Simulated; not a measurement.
Geometry relaxation, with input and output: Rh (part 1 of 2)

System: Rh (P6₃/mmc, 4 atoms in the cell).
Method: DFT PBE, scalar-relativistic, plane waves, PAW, no spin polarisation.

The structure derives from a Materials Project entry. It belongs to a series of runs on one base structure; here: relaxed at 8 GPa.

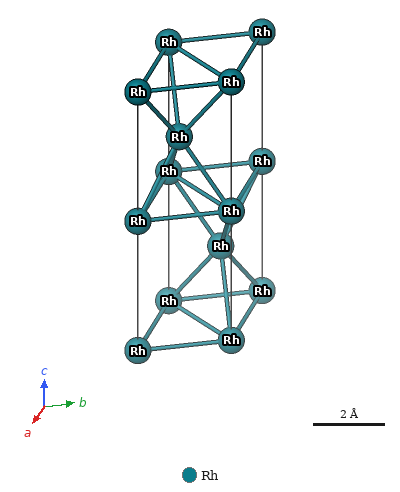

Fig. 1: The structure as given in the input (ball-and-stick view of the cell of the calculation, seen at an oblique angle).

Input:
```yaml
crystal:
  lattice:
    - [2.7049852244, 0.0, 0.0]
    - [-1.3524926122, 2.3425859212, 0.0]
    - [0.0, 0.0, 8.8151346798]
  atoms:
    - { symbol: Rh, position: [0.0, 0.0, 0.0] }
    - { symbol: Rh, position: [0.3333333333, 0.6666666667, 0.25] }
    - { symbol: Rh, position: [0.0, 0.0, 0.5] }
    - { symbol: Rh, position: [0.6666666667, 0.3333333333, 0.75] }
basis:
  ecutwfc: 420
kpoints:
  mp_grid: { grid: [18, 18, 6] }
hamiltonian:
  xc: pbe
scf:
  occupations: { method: fermi_dirac, width: 0.15 }
output:
  forces: true
  stress: true
  eigenvalues: true
relax:
  adjacent_minimum: "off"
  f_tol: 0.001
  max_steps: 60
  cell: { stress_tol: 0.02, p_target: 8.0 }
```

Machine: 1 thread of Intel Xeon @ 2.50GHz (Skylake/Cascade Lake), 64 GiB of memory available, shared host.

Launched with:
```bash
dft run input.yaml --threads 1 --pin off --max-ram 3072MiB --backend cpu --events-out ev --progress --plain --runs-dir out
```

Output:
```
band count auto-derived: 42 (N_el = 68.0; filled up to band 34; 41 by the electrons, moments and atoms)
Engine: dft, x86_64-unknown-linux-gnu
Pseudopotentials: kind: paw
Pseudopotential: Rh, paw, valence charge 17, recommended cutoff 420 eV (normal), Rh.paw
Functional definition: PBE
  parameter kappa = 0.804
  parameter beta = 0.06672455060314922
  exchange = pbe_x(kappa = kappa, mu = beta*pi^2/3)
  correlation = pbe_c(beta = beta)
Crystal: 4 atoms, lattice volume = 55.859 Å³
Basis set: ecut = 420 eV, 1091 PW (Γ), exchange–correlation on 40×40×120 points (8 copies of the dense FFT grid, shifted against one another)
Bands: 42, of which v1, the nominal top of the filled ones, is band 34 counted from 1 (33 counted from 0)
Symmetry: 24 space group operations
Space group: P63/mmc (ITA 194), of the structure as read, at distance tolerance 3.8e-5 Å
k-points: 148 of 1944
Non-local potential: Rh, projectors of the file, l = 0: 3, l = 1: 2, l = 2: 2, l = 3: 1
PAW form: soft (Blöchl's): semilocal exchange-correlation on the pseudo side does not see the compensation charge
PAW one-centre angular grid: Rh, 590 points (default); XC on 64 Gauss nodes
Initial density: superposition of atomic densities (neutral atoms: chi_scale 0, normalization atom), corrected by the library's trained network
Initial wavefunctions: pseudopotential atomic-orbital guess
Functional: x = pbe(κ = 0.804, μ = 0.2195149727645171), c = pbe(β = 0.06672455060314922)
SCF iter   1: F=—  HF=-25611.695668 eV  |F-HF|=—  |Δ(HF+E_count)|=         —  Δρ=5.62e-3  dr2=4.93e-3  ethr=1.77e-3  ⟨swp⟩=5.8  Hψ=20974  notcnv=0  defer=18
preconditioner: auto → Kerker (q_TF=auto, 2.819 Å⁻¹)  [metal: Δε(μ)=0.003 eV  Ē_g=7.365 eV  σ=0.150 eV  W_gap=0.00  n_scr=24 (ndim 8)  ℏωp=29.8 eV  f_vac=0.000  D(μ)=6.03/eV (n_scr^D=66)]
SCF iter   2: F=—  HF=-25611.698585 eV  |F-HF|=—  |Δ(HF+E_count)|=   2.92e-3  Δρ=3.04e-3  dr2=1.32e-3  ethr=7.25e-6  ⟨swp⟩=1.9  Hψ=9099  notcnv=0  defer=18
SCF iter   3: F=—  HF=-25611.699272 eV  |F-HF|=—  |Δ(HF+E_count)|=   6.86e-4  Δρ=3.49e-4  dr2=2.99e-5  ethr=1.95e-6  ⟨swp⟩=2.5  Hψ=8630  notcnv=0  defer=18
SCF iter   4: F=—  HF=-25611.699237 eV  |F-HF|=—  |Δ(HF+E_count)|=   3.43e-5  Δρ=9.26e-5  dr2=2.12e-6  ethr=4.40e-8  ⟨swp⟩=2.3  Hψ=9042  notcnv=0  defer=18
iter 5 did not close the SCF: its close was put off for the readings that it lacked (scf_convergence_deferred on its scf_iter line)
SCF iter   5: F=-25611.699237 eV  HF=-25611.699237 eV  |F-HF|=2.44e-8  |Δ(HF+E_count)|=   2.04e-7  Δρ=1.54e-5  dr2=9.50e-8  ethr=3.12e-9  ⟨swp⟩=2.1  Hψ=8275  notcnv=0  defer=18
SCF iter   6: F=-25611.699237 eV  HF=-25611.699237 eV  |F-HF|=3.02e-10  |Δ(HF+E_count)|=   2.03e-9  Δρ=4.30e-6  dr2=5.52e-9  ethr=1.40e-10  ⟨swp⟩=2.8  Hψ=20417  notcnv=0
SCF 1 converged in 6 iterations: F = -25611.699237 eV  dr2 = 5.52e-9
  greatest PAW one-centre occupation: 1.000 electrons in one spin orbital (limit 2), on the Rh atom at site 2 (counted from 0), in its partial waves of l = 0
relax step   1: F+E_penalty+E_count = -25611.69923746 eV  Δ(F+E_penalty+E_count) = +0.000e0 eV  max|allowed force component| = 3.469e-18 eV/Å  Δτ_max = 0.0000 Å  P = +3.006 GPa  Ω = 55.859 Å³  (6 SCF iters, dr2 threshold 1.00e-7 eV, accepted)
Crystal: 4 atoms, lattice volume = 53.808 Å³
Initial density: handed on by an earlier stage of this run
Initial wavefunctions: those handed on with the density
iter 1 solved again at ethr=9.85e-6 eV; its pass at ethr=3.10e-3 eV (dr2=6.70e-3 eV) is discarded
SCF iter   1: F=—  HF=-25611.596238 eV  |F-HF|=—  |Δ(HF+E_count)|=         —  Δρ=3.52e-3  dr2=5.79e-3  ethr=9.85e-6  ⟨swp⟩=1.0  Hψ=26468  notcnv=0
preconditioner: auto → Kerker (q_TF=auto, 2.837 Å⁻¹)  [metal: Δε(μ)=0.003 eV  Ē_g=7.695 eV  σ=0.150 eV  W_gap=0.00  n_scr=24 (ndim 8)  ℏωp=30.4 eV  f_vac=0.000  D(μ)=5.61/eV (n_scr^D=66)]
SCF iter   2: F=—  HF=-25611.595223 eV  |F-HF|=—  |Δ(HF+E_count)|=   1.01e-3  Δρ=1.90e-3  dr2=1.51e-3  ethr=8.52e-6  ⟨swp⟩=1.1  Hψ=6504  notcnv=0
SCF iter   3: F=—  HF=-25611.595005 eV  |F-HF|=—  |Δ(HF+E_count)|=   2.18e-4  Δρ=3.74e-4  dr2=3.12e-5  ethr=2.23e-6  ⟨swp⟩=2.0  Hψ=8651  notcnv=0
SCF iter   4: F=—  HF=-25611.595001 eV  |F-HF|=—  |Δ(HF+E_count)|=   4.52e-6  Δρ=5.04e-5  dr2=1.08e-6  ethr=4.59e-8  ⟨swp⟩=2.0  Hψ=9195  notcnv=0
iter 5 did not close the SCF: its close was put off for the readings that it lacked (scf_convergence_deferred on its scf_iter line)
SCF iter   5: F=-25611.595001 eV  HF=-25611.595001 eV  |F-HF|=9.09e-9  |Δ(HF+E_count)|=   2.17e-7  Δρ=1.36e-5  dr2=6.90e-8  ethr=1.59e-9  ⟨swp⟩=2.0  Hψ=10977  notcnv=0
SCF iter   6: F=-25611.595001 eV  HF=-25611.595001 eV  |F-HF|=7.71e-10  |Δ(HF+E_count)|=   1.37e-8  Δρ=3.18e-6  dr2=3.74e-9  ethr=1.01e-10  ⟨swp⟩=1.6  Hψ=16193  notcnv=0
SCF 2 converged in 6 iterations: F = -25611.595001 eV  dr2 = 3.74e-9
relax step   2: F+E_penalty+E_count = -25611.59500091 eV  Δ(F+E_penalty+E_count) = +1.042e-1 eV  max|allowed force component| = 2.776e-17 eV/Å  Δτ_max = 0.0000 Å  P = +13.913 GPa  Ω = 53.808 Å³  energy of the carried Pulay correction = +1.429e-3 eV  (6 SCF iters, dr2 threshold 4.00e-7 eV, rejected (line search))
Crystal: 4 atoms, lattice volume = 54.900 Å³
iter 1 solved again at ethr=2.07e-6 eV; its pass at ethr=3.10e-3 eV (dr2=1.41e-3 eV) is discarded
SCF iter   1: F=—  HF=-25611.668219 eV  |F-HF|=—  |Δ(HF+E_count)|=         —  Δρ=1.87e-3  dr2=1.69e-3  ethr=2.07e-6  ⟨swp⟩=1.5  Hψ=26022  notcnv=0
preconditioner: auto → Kerker (q_TF=auto, 2.827 Å⁻¹)  [metal: Δε(μ)=0.001 eV  Ē_g=7.516 eV  σ=0.150 eV  W_gap=0.00  n_scr=24 (ndim 8)  ℏωp=30.1 eV  f_vac=0.000  D(μ)=5.85/eV (n_scr^D=66)]
SCF iter   2: F=—  HF=-25611.667936 eV  |F-HF|=—  |Δ(HF+E_count)|=   2.83e-4  Δρ=1.01e-3  dr2=4.39e-4  ethr=2.07e-6  ⟨swp⟩=2.0  Hψ=8833  notcnv=0
SCF iter   3: F=—  HF=-25611.667880 eV  |F-HF|=—  |Δ(HF+E_count)|=   5.64e-5  Δρ=1.95e-4  dr2=9.40e-6  ethr=6.45e-7  ⟨swp⟩=2.0  Hψ=8574  notcnv=0
SCF iter   4: F=—  HF=-25611.667849 eV  |F-HF|=—  |Δ(HF+E_count)|=   3.09e-5  Δρ=2.32e-5  dr2=2.12e-7  ethr=1.38e-8  ⟨swp⟩=1.6  Hψ=8893  notcnv=0
SCF iter   5: F=—  HF=-25611.667849 eV  |F-HF|=—  |Δ(HF+E_count)|=   2.98e-7  Δρ=7.59e-6  dr2=2.25e-8  ethr=3.12e-10  ⟨swp⟩=2.3  Hψ=8600  notcnv=0
SCF iter   6: F=—  HF=-25611.667849 eV  |F-HF|=—  |Δ(HF+E_count)|=   1.87e-9  Δρ=2.29e-6  dr2=1.98e-9  ethr=3.31e-11  ⟨swp⟩=2.0  Hψ=8760  notcnv=0
SCF iter   7: F=—  HF=-25611.667849 eV  |F-HF|=—  |Δ(HF+E_count)|=  2.26e-10  Δρ=2.87e-7  dr2=2.80e-11  ethr=2.92e-12  ⟨swp⟩=2.3  Hψ=10080  notcnv=0
SCF iter   8: F=-25611.667849 eV  HF=-25611.667849 eV  |F-HF|=0.00e0  |Δ(HF+E_count)|=    0.00e0  Δρ=4.93e-8  dr2=7.92e-13  ethr=1.00e-12  ⟨swp⟩=4.9  Hψ=24180  notcnv=0
SCF 3 converged in 8 iterations: F = -25611.667849 eV  dr2 = 7.92e-13
relax step   3: F+E_penalty+E_count = -25611.66784927 eV  Δ(F+E_penalty+E_count) = +3.139e-2 eV  max|allowed force component| = 3.238e-17 eV/Å  Δτ_max = 0.0000 Å  P = +7.798 GPa  Ω = 54.900 Å³  energy of the carried Pulay correction = +6.610e-4 eV  (8 SCF iters, accepted)
Crystal: 4 atoms, lattice volume = 54.861 Å³
iter 1 solved again at ethr=3.15e-9 eV; its pass at ethr=3.10e-3 eV (dr2=2.14e-6 eV) is discarded
SCF iter   1: F=—  HF=-25611.665948 eV  |F-HF|=—  |Δ(HF+E_count)|=         —  Δρ=6.92e-5  dr2=2.30e-6  ethr=3.15e-9  ⟨swp⟩=2.0  Hψ=25246  notcnv=0
preconditioner: auto → Kerker (q_TF=auto, 2.828 Å⁻¹)  [metal: Δε(μ)=0.002 eV  Ē_g=7.522 eV  σ=0.150 eV  W_gap=0.00  n_scr=24 (ndim 8)  ℏωp=30.1 eV  f_vac=0.000  D(μ)=5.83/eV (n_scr^D=66)]
SCF iter   2: F=—  HF=-25611.665919 eV  |F-HF|=—  |Δ(HF+E_count)|=   2.92e-5  Δρ=3.67e-5  dr2=5.84e-7  ethr=3.15e-9  ⟨swp⟩=1.9  Hψ=8529  notcnv=0
iter 3 did not close the SCF: its close was put off for the readings that it lacked (scf_convergence_deferred on its scf_iter line)
SCF iter   3: F=-25611.665919 eV  HF=-25611.665919 eV  |F-HF|=1.11e-9  |Δ(HF+E_count)|=   8.39e-8  Δρ=7.44e-6  dr2=1.38e-8  ethr=8.59e-10  ⟨swp⟩=2.0  Hψ=8539  notcnv=0
iter 4 did not close the SCF: its close was put off for the readings that it lacked (scf_convergence_deferred on its scf_iter line)
SCF iter   4: F=-25611.665919 eV  HF=-25611.665919 eV  |F-HF|=9.09e-11  |Δ(HF+E_count)|=   1.64e-9  Δρ=8.78e-7  dr2=2.63e-10  ethr=2.02e-11  ⟨swp⟩=1.9  Hψ=9763  notcnv=0
iter 5 did not close the SCF: its close was put off for the readings that it lacked (scf_convergence_deferred on its scf_iter line)
SCF iter   5: F=-25611.665919 eV  HF=-25611.665919 eV  |F-HF|=3.64e-12  |Δ(HF+E_count)|=  1.27e-10  Δρ=2.85e-7  dr2=3.38e-11  ethr=1.00e-12  ⟨swp⟩=1.1  Hψ=6631  notcnv=0
SCF iter   6: F=-25611.665919 eV  HF=-25611.665919 eV  |F-HF|=3.64e-12  |Δ(HF+E_count)|=  1.09e-11  Δρ=6.93e-8  dr2=1.91e-12  ethr=1.00e-12  ⟨swp⟩=1.0  Hψ=13024  notcnv=0
SCF 4 converged in 6 iterations: F = -25611.665919 eV  dr2 = 1.91e-12
relax step   4: F+E_penalty+E_count = -25611.66591877 eV  Δ(F+E_penalty+E_count) = +1.930e-3 eV  max|allowed force component| = 4.626e-17 eV/Å  Δτ_max = 0.0000 Å  P = +8.007 GPa  Ω = 54.861 Å³  energy of the carried Pulay correction = +6.887e-4 eV  (6 SCF iters, dr2 threshold 1.05e-7 eV, accepted)
Basis set: ecut = 420 eV, 1091 PW (Γ), exchange–correlation on 36×36×120 points (8 copies of the dense FFT grid, shifted against one another)
Initial wavefunctions: pseudopotential atomic-orbital guess (no wavefunctions were taken with the density)
iter 1 solved again at ethr=4.72e-8 eV; its pass at ethr=3.10e-3 eV (dr2=3.21e-5 eV) is discarded
SCF iter   1: F=—  HF=-25611.665253 eV  |F-HF|=—  |Δ(HF+E_count)|=         —  Δρ=5.32e-5  dr2=2.61e-7  ethr=4.72e-8  ⟨swp⟩=3.1  Hψ=36127  notcnv=0
SCF iter   2: F=—  HF=-25611.665207 eV  |F-HF|=—  |Δ(HF+E_count)|=   4.60e-5  Δρ=2.74e-5  dr2=6.13e-8  ethr=3.84e-10  ⟨swp⟩=2.7  Hψ=11635  notcnv=0
SCF iter   3: F=—  HF=-25611.665207 eV  |F-HF|=—  |Δ(HF+E_count)|=   3.65e-8  Δρ=2.58e-6  dr2=1.02e-9  ethr=9.01e-11  ⟨swp⟩=2.0  Hψ=11273  notcnv=0
SCF iter   4: F=—  HF=-25611.665207 eV  |F-HF|=—  |Δ(HF+E_count)|=  7.06e-10  Δρ=3.70e-7  dr2=1.56e-11  ethr=1.50e-12  ⟨swp⟩=2.0  Hψ=8759  notcnv=0
iter 5 did not close the SCF: its close was put off for the readings that it lacked (scf_convergence_deferred on its scf_iter line)
SCF iter   5: F=-25611.665207 eV  HF=-25611.665207 eV  |F-HF|=0.00e0  |Δ(HF+E_count)|=  2.55e-11  Δρ=1.25e-7  dr2=4.48e-12  ethr=1.00e-12  ⟨swp⟩=1.0  Hψ=6216  notcnv=0
iter 6 did not close the SCF: its close was put off for the readings that it lacked (scf_convergence_deferred on its scf_iter line)
SCF iter   6: F=-25611.665207 eV  HF=-25611.665207 eV  |F-HF|=3.64e-12  |Δ(HF+E_count)|=  3.64e-12  Δρ=2.47e-8  dr2=1.26e-13  ethr=1.00e-12  ⟨swp⟩=1.0  Hψ=6216  notcnv=0
iter 7 did not close the SCF: its close was put off for the readings that it lacked (scf_convergence_deferred on its scf_iter line)
SCF iter   7: F=-25611.665207 eV  HF=-25611.665207 eV  |F-HF|=0.00e0  |Δ(HF+E_count)|=    0.00e0  Δρ=5.79e-9  dr2=4.60e-15  ethr=1.00e-12  ⟨swp⟩=1.0  Hψ=6216  notcnv=0
iter 8 did not close the SCF: its close was put off for the readings that it lacked (scf_convergence_deferred on its scf_iter line)
SCF iter   8: F=-25611.665207 eV  HF=-25611.665207 eV  |F-HF|=3.64e-12  |Δ(HF+E_count)|=  7.28e-12  Δρ=1.80e-9  dr2=7.60e-16  ethr=1.00e-12  ⟨swp⟩=1.0  Hψ=6216  notcnv=0
SCF iter   9: F=-25611.665207 eV  HF=-25611.665207 eV  |F-HF|=7.28e-12  |Δ(HF+E_count)|=  1.09e-11  Δρ=4.69e-10  dr2=4.03e-17  ethr=1.00e-12  ⟨swp⟩=1.4  Hψ=13351  notcnv=0
SCF 5 converged in 9 iterations: F = -25611.665207 eV  dr2 = 4.03e-17
relax step   5: F+E_penalty+E_count = -25611.66520656 eV  Δ(F+E_penalty+E_count) = +7.122e-4 eV  max|allowed force component| = 4.626e-17 eV/Å  Δτ_max = 0.0000 Å  P = +8.014 GPa  Ω = 54.861 Å³  stress off target by 1.52e-2 GPa  SCF on the basis re-selected at this cell (its energy is not comparable with the rows above)  (9 SCF iters)
```

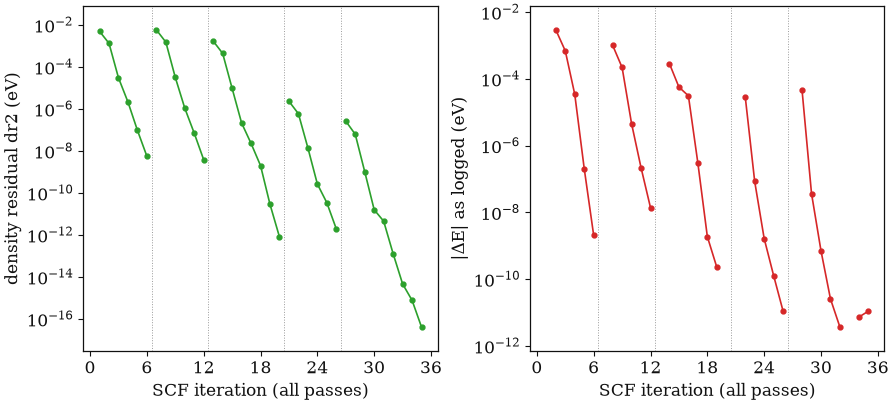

Fig. 2: Convergence of the self-consistent field: density residual dr2 and size of the energy change against the SCF iteration. The dotted lines part the SCF passes of the relaxation: geometry steps, rejected trials and re-solves on a re-selected basis. The 5 passes take 6 to 9 iterations each, 35 in all.

Cost: the PBE cell relaxation behind this (4 atoms in its input) took 77 s of wall time on one thread of Intel Xeon Platinum 8259CL (Skylake/Cascade Lake). The machine was shared, so the time is rough. The program was a development build.
